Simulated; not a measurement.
Single-point calculation of Ca$_{3}$AsBr$_{3}$

Ca$_{3}$AsBr$_{3}$ (Pm-3m, 7 atoms in the cell), computed with DFT PBEsol, scalar-relativistic, plane waves, PAW, no spin polarisation.

The structure derives from a Materials Project entry.

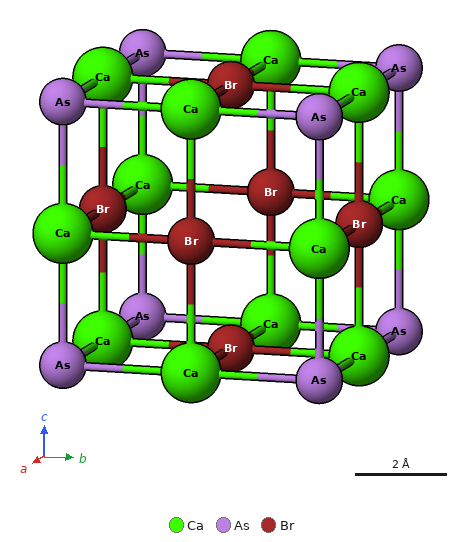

Fig. 1: The input geometry (ball-and-stick view of the cell of the calculation, seen slightly off an axis). An atom can appear more than once, as a periodic image. Near neighbours in the periodic cell (some may lie outside the picture): Ca has 2 As at 2.97 Å and 4 Br at 2.97 Å; As has 6 Ca at 2.97 Å; Br has 4 Ca at 2.97 Å.

### Input file
```yaml
crystal:
  lattice:
    - [5.93247235, 0.0, 0.0]
    - [0.0, 5.93247235, 0.0]
    - [0.0, 0.0, 5.93247235]
  atoms:
    - { symbol: Ca, position: [0.5, 0.0, 0.0] }
    - { symbol: Ca, position: [0.0, 0.5, 0.0] }
    - { symbol: Ca, position: [0.0, 0.0, 0.5] }
    - { symbol: As, position: [0.0, 0.0, 0.0] }
    - { symbol: Br, position: [0.0, 0.5, 0.5] }
    - { symbol: Br, position: [0.5, 0.0, 0.5] }
    - { symbol: Br, position: [0.5, 0.5, 0.0] }
basis:
  ecutwfc: 420
  fft_grid_basis: typed
kpoints:
  mp_grid: { grid: [4, 4, 4] }
hamiltonian:
  xc: pbesol
  pseudopotentials: { kind: paw }
scf:
  occupations: { method: gaussian, width: 0.05 }
output:
  forces: true
  stress: true
  eigenvalues: true
  bader: true
  write_density: true
  volumetric_format: npy
```

Launch command:
```bash
dft run input.yaml --threads 2 --pin off --max-ram 4096MiB --backend cpu --events-out ev --progress --plain --runs-dir out
```

### What the program printed
```
Engine: dft, aarch64-unknown-linux-gnu
Pseudopotentials: kind: paw
Pseudopotential: Ca, paw, valence charge 10, recommended cutoff 420 eV (normal), Ca.paw
Pseudopotential: As, paw, valence charge 15, recommended cutoff 420 eV (normal), As.paw
Pseudopotential: Br, paw, valence charge 7, recommended cutoff 420 eV (normal), Br.paw
Functional definition: PBEsol
  exchange = pbesol_x
  correlation = pbesol_c
Crystal: 7 atoms, lattice volume = 208.789 Å³
Basis set: ecut = 420 eV, 4067 PW (Γ), exchange–correlation on 80×80×80 points (8 copies of the dense FFT grid, shifted against one another)
Bands: 40, of which v1, the nominal top of the filled ones, is band 33 counted from 1 (32 counted from 0)
Symmetry: 48 space group operations
Space group: Pm-3m (ITA 221), of the structure as read, at distance tolerance 5.9e-5 Å
k-points: 10 of 64
Non-local potential: Ca, projectors of the file, l = 0: 3, l = 1: 2, l = 2: 2
Non-local potential: As, projectors of the file, l = 0: 2, l = 1: 2, l = 2: 3, l = 3: 1
Non-local potential: Br, projectors of the file, l = 0: 2, l = 1: 2, l = 2: 2
PAW form: soft (Blöchl's): semilocal exchange-correlation on the pseudo side does not see the compensation charge
PAW frozen core: Ca, regenerated for the run's functional, and the local potential with it (the file was generated under x = pbe(κ = 0.804, μ = 0.2195149727645171), c = pbe(β = 0.06672455060314922))
PAW frozen core: As, regenerated for the run's functional, and the local potential with it (the file was generated under x = pbe(κ = 0.804, μ = 0.2195149727645171), c = pbe(β = 0.06672455060314922))
PAW frozen core: Br, regenerated for the run's functional, and the local potential with it (the file was generated under x = pbe(κ = 0.804, μ = 0.2195149727645171), c = pbe(β = 0.06672455060314922))
PAW one-centre angular grid: Ca, 110 points (default); XC on 64 Gauss nodes
PAW one-centre angular grid: As, 590 points (default); XC on 64 Gauss nodes
PAW one-centre angular grid: Br, 110 points (default); XC on 64 Gauss nodes
Initial density: superposition of atomic densities (neutral atoms: chi_scale 0, normalization atom), corrected by the library's trained network
Initial wavefunctions: pseudopotential atomic-orbital guess
Functional: x = pbesol(κ = 0.804, μ = 0.12345679012345678), c = pbesol(β = 0.046)
SCF iter   1: F=—  HF=-18416.181773 eV  |F-HF|=—  |Δ(HF+E_count)|=         —  Δρ=2.38e-3  dr2=1.35e-2  ethr=1.77e-3  ⟨swp⟩=14.2  Hψ=2381  notcnv=0
preconditioner: auto → Resta (q_TF=auto, 2.252 Å⁻¹)  ε∞=4.7  [insulator: Δε(μ)=1.570 eV  Ē_g=6.840 eV  σ=0.050 eV  W_gap=1.00  n_scr=32 (ndim 8)  ℏωp=13.1 eV  f_vac=0.043  D(μ)=0.00/eV (n_scr^D=0)  ε∞_Penn≈4.7]
SCF iter   2: F=—  HF=-18416.180281 eV  |F-HF|=—  |Δ(HF+E_count)|=   1.49e-3  Δρ=1.28e-3  dr2=4.52e-3  ethr=2.04e-5  ⟨swp⟩=3.2  Hψ=939  notcnv=0  defer=22
SCF iter   3: F=—  HF=-18416.179956 eV  |F-HF|=—  |Δ(HF+E_count)|=   3.25e-4  Δρ=3.17e-4  dr2=1.72e-4  ethr=6.85e-6  ⟨swp⟩=2.1  Hψ=541  notcnv=0  defer=22
SCF iter   4: F=—  HF=-18416.179997 eV  |F-HF|=—  |Δ(HF+E_count)|=   4.14e-5  Δρ=1.20e-4  dr2=3.29e-5  ethr=2.61e-7  ⟨swp⟩=2.0  Hψ=678  notcnv=0  defer=22
SCF iter   5: F=—  HF=-18416.180168 eV  |F-HF|=—  |Δ(HF+E_count)|=   1.71e-4  Δρ=4.46e-5  dr2=9.29e-6  ethr=4.99e-8  ⟨swp⟩=2.0  Hψ=678  notcnv=0  defer=22
SCF iter   6: F=—  HF=-18416.180166 eV  |F-HF|=—  |Δ(HF+E_count)|=   2.28e-6  Δρ=1.77e-5  dr2=9.68e-7  ethr=1.41e-8  ⟨swp⟩=2.1  Hψ=679  notcnv=0  defer=22
SCF iter   7: F=—  HF=-18416.180167 eV  |F-HF|=—  |Δ(HF+E_count)|=   7.90e-7  Δρ=5.01e-6  dr2=1.39e-7  ethr=1.47e-9  ⟨swp⟩=2.0  Hψ=534  notcnv=0  defer=22
SCF iter   8: F=-18416.180167 eV  HF=-18416.180167 eV  |F-HF|=6.38e-9  |Δ(HF+E_count)|=   3.62e-8  Δρ=1.45e-6  dr2=1.23e-8  ethr=1.52e-10  ⟨swp⟩=12.5  Hψ=1682  notcnv=0
SCF 1 converged in 8 iterations: F = -18416.180167 eV  dr2 = 1.23e-8
  greatest PAW one-centre occupation: 0.999 electrons in one spin orbital (limit 2), on the As atom at site 3 (counted from 0), in its partial waves of l = 2
SCF converged after 8 iterations
Free energy (F): -18416.180167 eV
Harris-Foulkes:  -18416.180167 eV  (|F-HF|=6.38e-9)
Internal energy: -18416.180167 eV  (E = F + TS)
E sigma→0 (E₀):  -18416.180167 eV
Fermi energy:    6.285036 eV
--- Per-component energies (eV) ---
  E_band       = -788.663607
  E_kinetic    = 1337.784743
  E_local      = -5649.722640  (includes V_loc(G=0)·N_el)
  E_nonlocal   = -263.105008
  E_hartree    = 2344.634591
  E_xc         = -1272.631294
  E_vxc        = -904.119423  (∫ρ·V_xc dr)
  E_paw        = -10911.993823  (= ΣΔE_a)
  E_vpaw       = 1.227913  (= ΣTr[D̂ρ^β])
  E_aug_tail   = -0.000008  (compensation charges beyond the density's cutoff)
  E_ewald      = -4002.746349
  E_core_change = 1.599623  (= ΣΔE_core)
  E_smearing   = -0.000000  (= −TS)
  E_closure    = -0.000000  (closes the sum)
  Σ components = -18416.180167   (vs F -18416.180167, Δ=0.00e0)
--- Forces (eV/Å), atoms counted from 1 ---
  atom   1  Ca     0.00000000    -0.00000000     0.00000000
  atom   2  Ca     0.00000000    -0.00000000     0.00000000
  atom   3  Ca     0.00000000     0.00000000    -0.00000000
  atom   4  As    -0.00000000     0.00000000    -0.00000000
  atom   5  Br     0.00000000     0.00000000     0.00000000
  atom   6  Br     0.00000000    -0.00000000     0.00000000
  atom   7  Br     0.00000000     0.00000000     0.00000000
  max |Σ_I F_I| component: 5.24e-29 eV/Å
--- Stress (GPa, compression-positive) ---
       -1.363956       0.000000       0.000000
        0.000000      -1.363956       0.000000
        0.000000       0.000000      -1.363956
  P = ⅓ Tr σ = -1.3640 GPa (-13.640 kbar)
--- Band table (eV; the first three rows and the last of 10) ---
  k-point 0: bands = ["-35.1242", "-35.1180", "-35.1180", "-27.9000", "-27.9000", "-27.8911", "-27.8911", "-27.8911", "-16.2944", "-16.2944", "-16.2944", "-16.2825", "-16.2825", "-16.2825", "-16.1085", "-16.1085", "-16.1085", "-10.0828", "-9.8586", "-9.8586", "-3.4408", "1.2142", "1.2142", "1.2142", "1.9060", "1.9060", "1.9060", "2.7093", "2.7093", "2.7093", "5.4930", "5.4930", "5.4930", "7.0771", "7.0771", "7.0771", "7.6724", "8.8822", "8.8822", "8.8822"]
  k-point 1: bands = ["-35.1234", "-35.1187", "-35.1180", "-27.9003", "-27.9000", "-27.8911", "-27.8911", "-27.8911", "-16.2990", "-16.2921", "-16.2921", "-16.2888", "-16.2836", "-16.2836", "-16.1119", "-16.1095", "-16.1095", "-10.0312", "-9.8758", "-9.8246", "-3.3952", "1.1860", "1.3034", "1.3034", "1.6360", "1.8233", "1.8233", "2.4725", "2.6157", "2.6157", "4.7024", "5.2170", "5.2170", "7.1988", "7.8088", "7.8088", "8.2708", "8.6528", "9.0841", "9.2081"]
  k-point 2: bands = ["-35.1221", "-35.1200", "-35.1180", "-27.9005", "-27.9000", "-27.8911", "-27.8911", "-27.8911", "-16.3037", "-16.2952", "-16.2884", "-16.2884", "-16.2862", "-16.2862", "-16.1151", "-16.1105", "-16.1105", "-9.9379", "-9.9344", "-9.7903", "-3.3493", "1.1769", "1.3925", "1.4670", "1.4670", "1.6594", "1.6594", "2.2419", "2.5337", "2.5337", "4.1621", "5.0319", "5.0319", "7.3647", "8.3856", "8.7888", "8.7888", "8.8070", "8.9152", "9.1564"]
  k-point 9: bands = ["-35.1199", "-35.1199", "-35.1199", "-27.9008", "-27.9008", "-27.8911", "-27.8911", "-27.8911", "-16.3405", "-16.3405", "-16.3405", "-16.2570", "-16.2570", "-16.2570", "-16.1750", "-16.0843", "-16.0843", "-9.7942", "-9.7942", "-9.7942", "-3.0749", "0.6161", "0.6161", "0.6161", "1.1177", "1.7053", "1.7053", "1.7053", "2.8844", "2.8844", "4.4377", "4.4377", "4.4377", "9.1777", "9.1777", "9.1777", "9.6549", "9.7021", "9.9498", "9.9498"]
--- Bader charges: 7 sites ---
  site symbol  charge [e]  shift [e]
     0     Ca      1.4422     0.0002
     1     Ca      1.4422     0.0002
     2     Ca      1.4422     0.0002
     3     As     -1.8936     0.0003
     4     Br     -0.8110     0.0001
     5     Br     -0.8110     0.0001
     6     Br     -0.8110     0.0001
  estimated error of the sums over rays = 5.4e-4 e
```

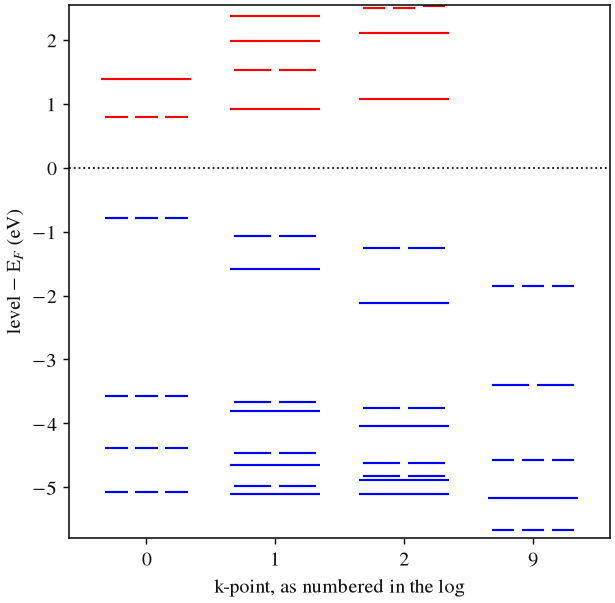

Fig. 2: Kohn–Sham levels near the Fermi level (dotted) at the few k-points that the log prints; levels within 0.02 eV of each other stand side by side. Among these points the highest filled and lowest empty levels are 1.58 eV apart, which is the gap on the mesh.

### Key numbers

| quantity | value |
| --- | --- |
| outcome | converged |
| space group (tolerance 0.01 Å) | Pm-3m (221) |
| electrons treated | 66 |
| free energy | −18416.1802 eV |
| Fermi energy | 6.285 eV |
| gap on the k-point mesh | 1.58 eV |
| pressure | −1.36 GPa |
| largest force (length of the vector) | under 0.001 eV/Å |
| hardware | 2 threads of Arm Neoverse N1, 98 GiB of memory available, shared host |
| wall time | 31 s (CPU time 62 s) |
| peak memory | 0.45 GiB |
